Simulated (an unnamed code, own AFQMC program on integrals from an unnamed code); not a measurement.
**CH4Si (singlet): quantum Monte Carlo beside coupled cluster at scale of all distances = 1.725, 6-31G**

Aim: compute CH4Si (singlet) with auxiliary-field quantum Monte Carlo on the same integrals as coupled cluster, and set the energies side by side.

Computed with the unnamed code, Gaussian basis, and an in-house AFQMC program on its integrals; all values are calculated. Level: 6-31G, frozen cores.

Plan: PBE (unrestricted); r2SCAN (unrestricted); PBE0 (unrestricted); B3LYP (unrestricted); wB97M-V (unrestricted); B2PLYP (unrestricted); CCSD(T) on RHF; CCSDT(Q) on RHF; Phaseless AFQMC, CISD trial on RHF; Phaseless AFQMC, single-determinant trial on RHF; UHF; CCSD(T) on UHF; CCSDT(Q) on UHF; Phaseless AFQMC, CISD trial on UHF; Phaseless AFQMC, single-determinant trial on UHF.

9 further runs of the same task are left out: 9 that didn't finish.

### 1 What is computed

The geometry derives from a PBE0/def2-TZVP stationary point (not a proven minimum). All distances are scaled together.

6 atoms, charge 0, spin multiplicity 1.

Atoms are counted from 1 here; the program's logs count them from 0.

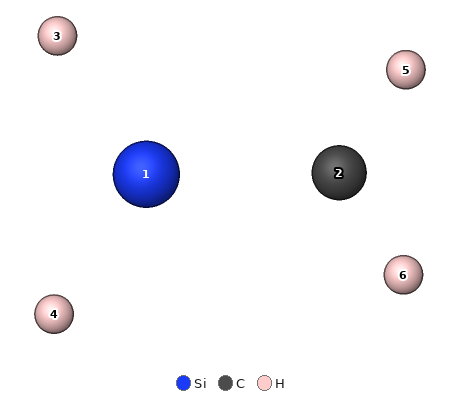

The geometry (silicon blue, carbon dark grey, hydrogen pink); atoms are numbered from 1 in the order of the file.

### 2 PBE (unrestricted)

in.yaml reads:

```yaml
crystal:
  periodic: [false, false, false]
  atoms:
    - {symbol: Si, position_ang: [0.000000, 0.000000, 0.914059]}
    - {symbol: C, position_ang: [0.000000, 0.000000, -2.016337]}
    - {symbol: H, position_ang: [0.000000, 2.146687, 2.290158]}
    - {symbol: H, position_ang: [0.000000, -2.146687, 2.290158]}
    - {symbol: H, position_ang: [0.000000, 1.582636, -3.011520]}
    - {symbol: H, position_ang: [0.000000, -1.582636, -3.011520]}
basis:
  gaussian: {orbitals: 6-31G}
magnetization: {spin_polarized: true, initial_magnetization: 0}
hamiltonian: {xc: {name: PBE}}
output: {orbitals: {seedname: orbitals}}
```

On the command line:

```
$ dft run in.yaml --threads 1 --pin off --events-out ev --progress --plain --max-ram 1382MiB
```

Standard output:

```text
Functional definition: PBE
  name "PBE"
  cite "Perdew, Burke & Ernzerhof, Phys. Rev. Lett. 77, 3865 (1996) doi:10.1103/PhysRevLett.77.3865"
  parent pbe
  parameter kappa = 0.804
  parameter beta = 0.06672455060314922
  exchange = pbe_x(kappa = kappa, mu = beta*pi^2/3)
  correlation = pbe_c(beta = beta)
395 factors; integrals over basis functions are off by at most 1.8e-4 eV
mean field evaluation 1: about -8953.8736 eV, gradient 1.4e1 eV
mean field evaluation 2: about -8916.4402 eV, gradient 4.9e1 eV
mean field evaluation 4: about -8937.4917 eV, gradient 3.7e1 eV
mean field evaluation 8: about -8956.6784 eV, gradient 2.1e-2 eV
mean field evaluation 16: about -8956.7610 eV, gradient 1.2e-3 eV
mean field evaluation 32: about -8957.4381 eV, gradient 1.6e-4 eV
mean field evaluation 64: about -8955.7114 eV, gradient 9.4e0 eV
mean field evaluation 96: about -8957.4326 eV, gradient 4.4e-1 eV
mean field evaluation 128: about -8956.8100 eV, gradient 3.1e0 eV
mean field evaluation 160: about -8956.1254 eV, gradient 1.5e0 eV
mean field evaluation 192: about -8956.1123 eV, gradient 4.7e0 eV
mean field evaluation 224: about -8957.4004 eV, gradient 8.1e-1 eV
mean field -8957.43810707 eV, -329.1797788652 hartree, gradient 1.4e-5 eV, S^2 1.248837; 23 other end points of the search recorded, 0 dependent functions left out
reference -8957.43814831 eV, -329.1797803807 hartree; 12, 12 occupied and 18, 18 virtual orbitals, 395 factors
Total energy: -8957.43814831 eV, -329.1797803807 hartree
```

Run time: 11 s. Hardware: 1 thread of Arm Neoverse V1, shared host.

From the report: ⟨S²⟩ of the determinant 1.249 (pure singlet: 0.00). The determinant is far from a pure spin state, so its energy mixes those of several spin states (harmless only where they are near-degenerate, as at dissociation).

### 3 r2SCAN (unrestricted)

Edit in.yaml of step 2 so:

```diff
@@ -12,3 +12,2 @@
 magnetization: {spin_polarized: true, initial_magnetization: 0}
-hamiltonian: {xc: {name: PBE}}
-output: {orbitals: {seedname: orbitals}}
+hamiltonian: {xc: {name: r2SCAN}}
```

Same command.

Standard output (excerpt; [...] marks lines left out):

```text
Functional definition: r2SCAN
  name "r2SCAN"
  cite "Furness, Kaplan, Ning, Perdew & Sun, J. Phys. Chem. Lett. 11, 8208 (2020) doi:10.1021/acs.jpclett.0c02405"
  cite "Furness, Kaplan, Ning, Perdew & Sun, J. Phys. Chem. Lett. 11, 9248 (2020) doi:10.1021/acs.jpclett.0c03077"
  parent r2scan
[...]
395 factors; integrals over basis functions are off by at most 1.8e-4 eV
[...]
mean field -8961.16968785 eV, -329.3169119294 hartree, gradient 7.7e-6 eV, S^2 1.663229; 21 other end points of the search recorded, 0 dependent functions left out
reference -8961.16969964 eV, -329.3169123629 hartree; 12, 12 occupied and 18, 18 virtual orbitals, 395 factors
Total energy: -8961.16969964 eV, -329.3169123629 hartree
```

It took 23 s on 1 thread of Arm Neoverse V1, shared host.

From the report: ⟨S²⟩ of the determinant 1.663 (pure singlet: 0.00). The determinant is far from a pure spin state, so its energy mixes those of several spin states (harmless only where they are near-degenerate, as at dissociation).

### 4 PBE0 (unrestricted)

Edit in.yaml of step 3 so:

```diff
@@ -12,2 +12,3 @@
 magnetization: {spin_polarized: true, initial_magnetization: 0}
-hamiltonian: {xc: {name: r2SCAN}}
+hamiltonian: {xc: {name: PBE0}}
+output: {orbitals: {seedname: orbitals}}
```

Same command.

Standard output (excerpt; [...] marks lines left out):

```text
Functional definition: PBE0
  name "PBE0"
  cite "Adamo & Barone, J. Chem. Phys. 110, 6158 (1999) doi:10.1063/1.478522"
  cite "Perdew, Burke & Ernzerhof, Phys. Rev. Lett. 77, 3865 (1996) doi:10.1103/PhysRevLett.77.3865"
  parent pbe
[...]
395 factors; integrals over basis functions are off by at most 1.8e-4 eV
[...]
mean field -8957.31404723 eV, -329.1752197500 hartree, gradient 5.5e-6 eV, S^2 1.695831; 15 other end points of the search recorded, 0 dependent functions left out
reference -8957.31407954 eV, -329.1752209377 hartree; 12, 12 occupied and 18, 18 virtual orbitals, 395 factors
Total energy: -8957.31407954 eV, -329.1752209377 hartree
```

Run time: 10 s. Hardware: 1 thread of Arm Neoverse V1, shared host.

From the report: ⟨S²⟩ of the determinant 1.696 (pure singlet: 0.00). The determinant is far from a pure spin state, so its energy mixes those of several spin states (harmless only where they are near-degenerate, as at dissociation).

### 5 B3LYP (unrestricted)

Edit in.yaml of step 4 so:

```diff
@@ -12,3 +12,2 @@
 magnetization: {spin_polarized: true, initial_magnetization: 0}
-hamiltonian: {xc: {name: PBE0}}
-output: {orbitals: {seedname: orbitals}}
+hamiltonian: {xc: {name: B3LYP}}
```

Launched as before.

Standard output (excerpt; [...] marks lines left out):

```text
Functional definition: B3LYP
  name "B3LYP"
  cite "Stephens, Devlin, Chabalowski & Frisch, J. Phys. Chem. 98, 11623 (1994) doi:10.1021/j100096a001"
  cite "Becke, Phys. Rev. A 38, 3098 (1988) doi:10.1103/PhysRevA.38.3098"
  cite "Lee, Yang & Parr, Phys. Rev. B 37, 785 (1988) doi:10.1103/PhysRevB.37.785"
  cite "Vosko, Wilk & Nusair, Can. J. Phys. 58, 1200 (1980) doi:10.1139/p80-159"
[...]
395 factors; integrals over basis functions are off by at most 1.8e-4 eV
[...]
mean field -8963.32613284 eV, -329.3961598212 hartree, gradient 4.2e-6 eV, S^2 1.504006; 11 other end points of the search recorded, 0 dependent functions left out
reference -8963.32642727 eV, -329.3961706414 hartree; 12, 12 occupied and 18, 18 virtual orbitals, 395 factors
Total energy: -8963.32642727 eV, -329.3961706414 hartree
```

It took 5.5 s on 1 thread of Arm Neoverse V1, shared host.

From the report: ⟨S²⟩ of the determinant 1.504 (pure singlet: 0.00). The determinant is far from a pure spin state, so its energy mixes those of several spin states (harmless only where they are near-degenerate, as at dissociation).

### 6 wB97M-V (unrestricted)

Edit in.yaml of step 5 so:

```diff
@@ -12,2 +12,3 @@
 magnetization: {spin_polarized: true, initial_magnetization: 0}
-hamiltonian: {xc: {name: B3LYP}}
+hamiltonian: {xc: {name: wB97M-V}}
+output: {orbitals: {seedname: orbitals}}
```

The command is unchanged.

Standard output (excerpt; [...] marks lines left out):

```text
Functional definition: wB97M-V
  name "wB97M-V"
  cite "Mardirossian & Head-Gordon, J. Chem. Phys. 144, 214110 (2016) doi:10.1063/1.4952647"
  cite "Becke, J. Chem. Phys. 107, 8554 (1997) doi:10.1063/1.475007"
  cite "Vydrov & Van Voorhis, J. Chem. Phys. 133, 244103 (2010) doi:10.1063/1.3521275"
  # Of w^i u^j: cxij and so on, Table III.
[...]
  gx(w, u) = 1 - cx + cx01*u + cx10*w
  gss(w, u) = css00 + css04*u^4 + css10*w + css20*w^2 + css43*w^4*u^3
  gos(w, u) = cos00 + cos10*w + (cos20 + cos21*u)*w^2 + (cos60 + cos61*u)*w^6
[...]
      + integral(e_c_pw_mod_opposite_spin*gos(b97_w_opposite, b97_u_opposite)) + vv10(b, c)
395 factors; integrals over basis functions are off by at most 1.8e-4 eV
155 factors; integrals over basis functions are off by at most 1.5e-5 eV
[...]
mean field -8960.12780467 eV, -329.2786234288 hartree, gradient 4.4e-6 eV, S^2 1.762884; 11 other end points of the search recorded, 0 dependent functions left out
reference -8960.12784485 eV, -329.2786249054 hartree; 12, 12 occupied and 18, 18 virtual orbitals, 395 factors
Total energy: -8960.12784485 eV, -329.2786249054 hartree
```

Run time: 68 s. Hardware: 1 thread of Arm Neoverse V1, shared host.

From the report: ⟨S²⟩ of the determinant 1.763 (pure singlet: 0.00). The determinant is far from a pure spin state, so its energy mixes those of several spin states (harmless only where they are near-degenerate, as at dissociation).

### 7 B2PLYP (unrestricted)

Edit in.yaml of step 6 so:

```diff
@@ -12,3 +12,3 @@
 magnetization: {spin_polarized: true, initial_magnetization: 0}
-hamiltonian: {xc: {name: wB97M-V}}
-output: {orbitals: {seedname: orbitals}}
+hamiltonian: {xc: {name: B2PLYP}}
+correlation: {electrons: outside_noble_gas}
```

The command is unchanged.

Standard output (excerpt; [...] marks lines left out):

```text
Functional definition: B2PLYP
  name "B2PLYP"
  cite "Grimme, J. Chem. Phys. 124, 034108 (2006) doi:10.1063/1.2148954"
  cite "Becke, Phys. Rev. A 38, 3098 (1988) doi:10.1103/PhysRevA.38.3098"
  cite "Lee, Yang & Parr, Phys. Rev. B 37, 785 (1988) doi:10.1103/PhysRevB.37.785"
[...]
395 factors; integrals over basis functions are off by at most 1.8e-4 eV
[...]
mean field -8955.38881511 eV, -329.1044687746 hartree, gradient 2.8e-6 eV, S^2 2.270854; 20 other end points of the search recorded, 0 dependent functions left out
6 core orbitals not correlated: weight in the atoms' cores, before any rotation towards them, 1.000 or more for the frozen orbitals, at most 0.000 for the correlated occupied ones
reference -8955.38900339 eV, -329.1044756939 hartree; 6, 6 occupied and 18, 18 virtual orbitals, 395 factors
second order -3.66073393 eV of doubles, -0.00000000 eV of singles
Total energy: -8956.37740155 eV, -329.1407986564 hartree
```

Run time: 20 s. Hardware: 1 thread of Arm Neoverse V1, shared host.

From the report: ⟨S²⟩ of the determinant 2.271 (pure singlet: 0.00). The determinant is far from a pure spin state, so its energy mixes those of several spin states (harmless only where they are near-degenerate, as at dissociation).

### 8 CCSD(T) on RHF

Edit in.yaml of step 7 so:

```diff
@@ -11,4 +11,3 @@
   gaussian: {orbitals: 6-31G}
-magnetization: {spin_polarized: true, initial_magnetization: 0}
-hamiltonian: {xc: {name: B2PLYP}}
-correlation: {electrons: outside_noble_gas}
+magnetization: {spin_polarized: false}
+correlation: {method: ccsd_t, electrons: outside_noble_gas, hamiltonian_folder: ham}
```

Launched as before.

Standard output (excerpt; [...] marks lines left out):

```text
Functional definition: HF
  name "HF"
  cite "Fock, Z. Phys. 61, 126 (1930) doi:10.1007/BF01340294"
  parent pbe
[...]
395 factors; integrals over basis functions are off by at most 1.8e-4 eV
[...]
mean field -8936.18429541 eV, -328.3987156929 hartree, gradient 4.8e-6 eV, S^2 0.000000; 7 other end points of the search recorded, 0 dependent functions left out; unrestricted orbitals would lower it
[...]
determinant -8936.18429541 eV, -328.3987156929 hartree, with singles and doubles -8943.97395943 eV, -328.6849805657 hartree
determinant -8932.98893253 eV, -328.2812882730 hartree, with singles and doubles -8941.25856091 eV, -328.5851915107 hartree
unrestricted determinant -8940.02080886 eV, -328.5397049619 hartree, S^2 3.0433
6 core orbitals not correlated: weight in the atoms' cores, before any rotation towards them, 1.000 or more for the frozen orbitals, at most 0.000 for the correlated occupied ones
reference -8936.18429541 eV, -328.3987156929 hartree; 6, 6 occupied and 18, 18 virtual orbitals, 395 factors
second order -5.01887656 eV of doubles, -0.00000000 eV of singles
cycle   1  -7.79232298 eV  change   -2.7e-3 eV  update   6.1e-3
[...]
cycle  11  -7.80806622 eV  change    1.4e-5 eV  update   1.5e-5
perturbative correction -0.28599692 eV, -0.0105101930 hartree
Total energy: -8944.27835854 eV, -328.6961670268 hartree
```

Run time: 2.7 s. Hardware: 1 thread of Arm Neoverse V1, shared host.

From the report: correlation -8.0941 eV; T1 0.041; largest double amplitude 0.17.

This run also writes the integrals to the folder ham.

### 9 CCSDT(Q) on RHF

Edit in.yaml of step 8 so:

```diff
@@ -12,2 +12,2 @@
 magnetization: {spin_polarized: false}
-correlation: {method: ccsd_t, electrons: outside_noble_gas, hamiltonian_folder: ham}
+correlation: {method: ccsdt_q, electrons: outside_noble_gas}
```

Same command.

Standard output (excerpt; [...] marks lines left out):

```text
Functional definition: HF
  name "HF"
  cite "Fock, Z. Phys. 61, 126 (1930) doi:10.1007/BF01340294"
  parent pbe
[...]
671 factors; integrals over basis functions are off by at most 6.3e-8 eV
[...]
mean field -8936.18436790 eV, -328.3987183569 hartree, gradient 5.2e-6 eV, S^2 0.000000; 7 other end points of the search recorded, 0 dependent functions left out; unrestricted orbitals would lower it
determinant -8936.18436790 eV, -328.3987183569 hartree, with singles and doubles -8943.97399035 eV, -328.6849817021 hartree
determinant -8932.98904966 eV, -328.2812925775 hartree, with singles and doubles -8941.25868807 eV, -328.5851961837 hartree
[...]
unrestricted determinant -8940.02093100 eV, -328.5397094505 hartree, S^2 3.0433
6 core orbitals not correlated: weight in the atoms' cores, before any rotation towards them, 1.000 or more for the frozen orbitals, at most 0.000 for the correlated occupied ones
reference -8936.18436790 eV, -328.3987183569 hartree; 6, 6 occupied and 18, 18 virtual orbitals, 671 factors
second order -5.01897120 eV of doubles, -0.00000000 eV of singles
cycle   1  -6.30435489 eV  change    -1.3e0 eV  update   1.8e-1
[...]
cycle  36  -8.13241689 eV  change   -5.7e-7 eV  update   1.1e-6
perturbative correction 0.00425662 eV, 0.0001564278 hartree
Total energy: -8944.31252817 eV, -328.6974227375 hartree
```

Wall time 4.8 s (1 thread of Arm Neoverse V1, shared host).

From the report: correlation -8.1282 eV; T1 0.043; largest double amplitude 0.20.

### 10 Phaseless AFQMC, CISD trial on RHF

It reads the integrals that the CCSD(T) run on this determinant wrote.

On the command line:

```
$ afqmc ham --method phaseless --trial cisd --walkers 70 --populations 1 --least-time 40 --time-step 0.005 --steps-per-block 50 --equilibration-blocks 40 --max-blocks 300 --target-error 0.00084 --factor-cut 1e-05 --seed 5668 --release-times 0.24,0.51,0.99,1.62,2.4 --release-step 0.03 --release-every 4 --taylor-order 6
```

Standard output:

```text
orbitals 24  electrons 6 6  factors 139 of 395
reference energy -328.39871569 Eh
CCSD correlation -0.28694199 Eh in 19 cycles, weight of the determinant in the CISD state 0.6304
energy of the start -328.685658 Eh
 block  time / (1/Eh)  mean weight  energy / Eh
     1     0.250  0.9988  -328.675441
     2     0.500  1.0000  -328.670340
     3     0.750  1.0007  -328.671248
     4     1.000  1.0001  -328.670713
     5     1.250  0.9995  -328.674765
     6     1.500  0.9998  -328.677007
     7     1.750  1.0017  -328.676233
     8     2.000  0.9996  -328.677541
     9     2.250  0.9999  -328.678885
    10     2.500  1.0012  -328.678432
    17     4.250  0.9989  -328.682370
    25     6.250  1.0015  -328.699728
    33     8.250  1.0017  -328.681033
    41    10.250  1.0007  -328.676171
    49    12.250  0.9987  -328.685151
    57    14.250  0.9969  -328.702999
    65    16.250  0.9999  -328.686925
    73    18.250  1.0005  -328.678525
    81    20.250  1.0001  -328.681499
    89    22.250  1.0013  -328.712026
    97    24.250  1.0004  -328.679456
   105    26.250  1.0016  -328.684240
   113    28.250  1.0016  -328.703794
   121    30.250  1.0000  -328.678114
   129    32.250  0.9985  -328.694079
   137    34.250  0.9968  -328.720149
   145    36.250  0.9987  -328.677517
   153    38.250  1.0004  -328.678944
   161    40.250  0.9999  -328.669801
   169    42.250  0.9989  -328.703412
   177    44.250  1.0008  -328.682645
   185    46.250  0.9991  -328.692785
   193    48.250  0.9989  -328.719114
   201    50.250  0.9994  -328.675019
   209    52.250  0.9990  -328.686843
   217    54.250  1.0015  -328.676609
   225    56.250  1.0003  -328.684396
   233    58.250  1.0013  -328.695090
   241    60.250  0.9995  -328.674544
   249    62.250  1.0007  -328.680353
   257    64.250  1.0020  -328.681934
   265    66.250  1.0013  -328.667977
   273    68.250  1.0020  -328.705979
   281    70.250  1.0004  -328.671737
   289    72.250  0.9990  -328.672183
   297    74.250  0.9978  -328.698783
   305    76.250  1.0023  -328.719338
   313    78.250  1.0002  -328.679959
   321    80.250  0.9990  -328.705373
   329    82.250  0.9983  -328.685476
   337    84.250  1.0008  -328.666215
blocks merged  error / Eh  count
     1  0.000807  300
     2  0.000978  150
     4  0.001227  75
     8  0.001549  37
    16  0.002042  18
    32  0.001818  9
released: time / (1/Eh)  energy / Eh  error  mean overlap
  0.24  -328.686661  0.002449  1.0063
  0.51  -328.689683  0.002760  1.0076
  0.99  -328.692802  0.002307  1.0165
  1.62  -328.691968  0.002672  1.0186
  2.40  -328.695637  0.002766  1.0454
energy -328.686356 +/- 0.002042 Eh
```

Hardware: 1 thread of Arm Neoverse V1, shared host.

Energy -8944.0114 ± 0.0556 eV. The run doesn't count as converged. Caveats: constraint bias not in the error; error not settled; halves of the run differ; error above the target.

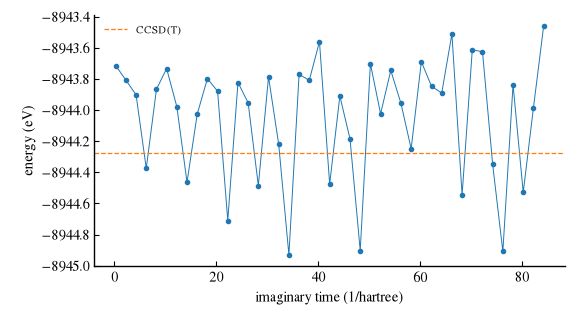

Block energies along the walk.

### 11 Phaseless AFQMC, single-determinant trial on RHF

It reads the integrals that the CCSD(T) run on this determinant wrote.

On the command line:

```
$ afqmc ham --method phaseless --trial hf --walkers 140 --populations 1 --least-time 40 --time-step 0.005 --steps-per-block 20 --equilibration-blocks 160 --max-blocks 600 --target-error 0.00252 --factor-cut 1e-05 --seed 2645 --taylor-order 6
```

Standard output:

```text
orbitals 24  electrons 6 6  factors 139 of 395
reference energy -328.39871569 Eh
CCSD correlation -0.28694199 Eh in 19 cycles, weight of the determinant in the CISD state 0.6304
energy of the start -328.398716 Eh
 block  time / (1/Eh)  mean weight  energy / Eh
     1     0.100  1.0003  -328.420795
     2     0.200  0.9996  -328.447678
     3     0.300  1.0006  -328.459893
     4     0.400  1.0008  -328.468601
     5     0.500  1.0005  -328.478004
     6     0.600  0.9997  -328.494105
     7     0.700  1.0011  -328.503082
     8     0.800  1.0009  -328.516814
     9     0.900  1.0011  -328.525555
    10     1.000  0.9998  -328.538436
    20     2.000  1.0002  -328.612476
    39     3.900  1.0004  -328.645861
    58     5.800  0.9995  -328.648834
    77     7.700  1.0006  -328.651837
    96     9.600  1.0014  -328.701291
   115    11.500  1.0003  -328.641809
   134    13.400  1.0000  -328.656643
   153    15.300  0.9996  -328.619786
   172    17.200  0.9989  -328.730747
   191    19.100  1.0003  -328.681693
   210    21.000  0.9978  -328.628328
   229    22.900  1.0002  -328.693878
   248    24.800  1.0034  -328.671783
   267    26.700  1.0003  -328.696979
   286    28.600  1.0008  -328.647206
   305    30.500  1.0005  -328.619014
   324    32.400  0.9986  -328.679949
   343    34.300  1.0006  -328.612209
   362    36.200  1.0001  -328.644959
   381    38.100  0.9988  -328.695901
   400    40.000  0.9999  -328.631428
   419    41.900  1.0000  -328.675440
   438    43.800  0.9989  -328.673571
   457    45.700  0.9990  -328.628175
   476    47.600  1.0006  -328.638049
   495    49.500  1.0028  -328.693655
   514    51.400  0.9995  -328.633107
   533    53.300  0.9998  -328.614073
   552    55.200  1.0039  -328.651397
   571    57.100  0.9992  -328.634620
   590    59.000  0.9982  -328.728823
   609    60.900  1.0015  -328.664720
   628    62.800  1.0005  -328.660299
   647    64.700  1.0011  -328.634017
   666    66.600  0.9986  -328.664529
   685    68.500  0.9994  -328.639374
   704    70.400  1.0020  -328.670863
   723    72.300  1.0004  -328.668324
   742    74.200  0.9995  -328.673302
blocks merged  error / Eh  count
     1  0.001667  600
     2  0.002172  300
     4  0.002851  150
     8  0.003606  75
    16  0.004663  37
    32  0.005705  18
    64  0.007091  9
energy -328.666373 +/- 0.005705 Eh
```

Energy -8943.4676 ± 0.1552 eV. Caveats: constraint bias not in the error; error above the target. The error still grows with block length (0.1269 to 0.1930 eV), so the bar may be too small.

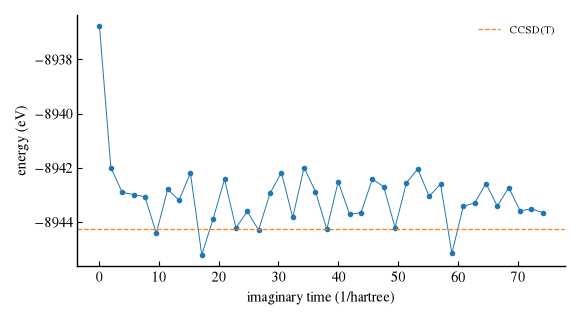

Block energies along the walk.

### 12 UHF

Edit in.yaml of step 9 so:

```diff
@@ -11,3 +11,4 @@
   gaussian: {orbitals: 6-31G}
-magnetization: {spin_polarized: false}
-correlation: {method: ccsdt_q, electrons: outside_noble_gas}
+magnetization: {spin_polarized: true, initial_magnetization: 0}
+hamiltonian: {xc: hf}
+output: {orbitals: {seedname: orbitals}}
```

On the command line:

```
$ dft run in.yaml --threads 1 --pin off --events-out ev --progress --plain --max-ram 1382MiB
```

Standard output (excerpt; [...] marks lines left out):

```text
Functional definition: HF
  name "HF"
  cite "Fock, Z. Phys. 61, 126 (1930) doi:10.1007/BF01340294"
  parent pbe
[...]
395 factors; integrals over basis functions are off by at most 1.8e-4 eV
[...]
mean field -8940.02080887 eV, -328.5397049621 hartree, gradient 1.9e-6 eV, S^2 3.043294; 17 other end points of the search recorded, 0 dependent functions left out
reference -8940.02080887 eV, -328.5397049621 hartree; 12, 12 occupied and 18, 18 virtual orbitals, 395 factors
Total energy: -8940.02080887 eV, -328.5397049621 hartree
```

Wall time 1.9 s (1 thread of Arm Neoverse V1, shared host).

From the report: ⟨S²⟩ of the determinant 3.043 (pure singlet: 0.00). The determinant is far from a pure spin state, so its energy mixes those of several spin states (harmless only where they are near-degenerate, as at dissociation).

[end of part 1 of 2]
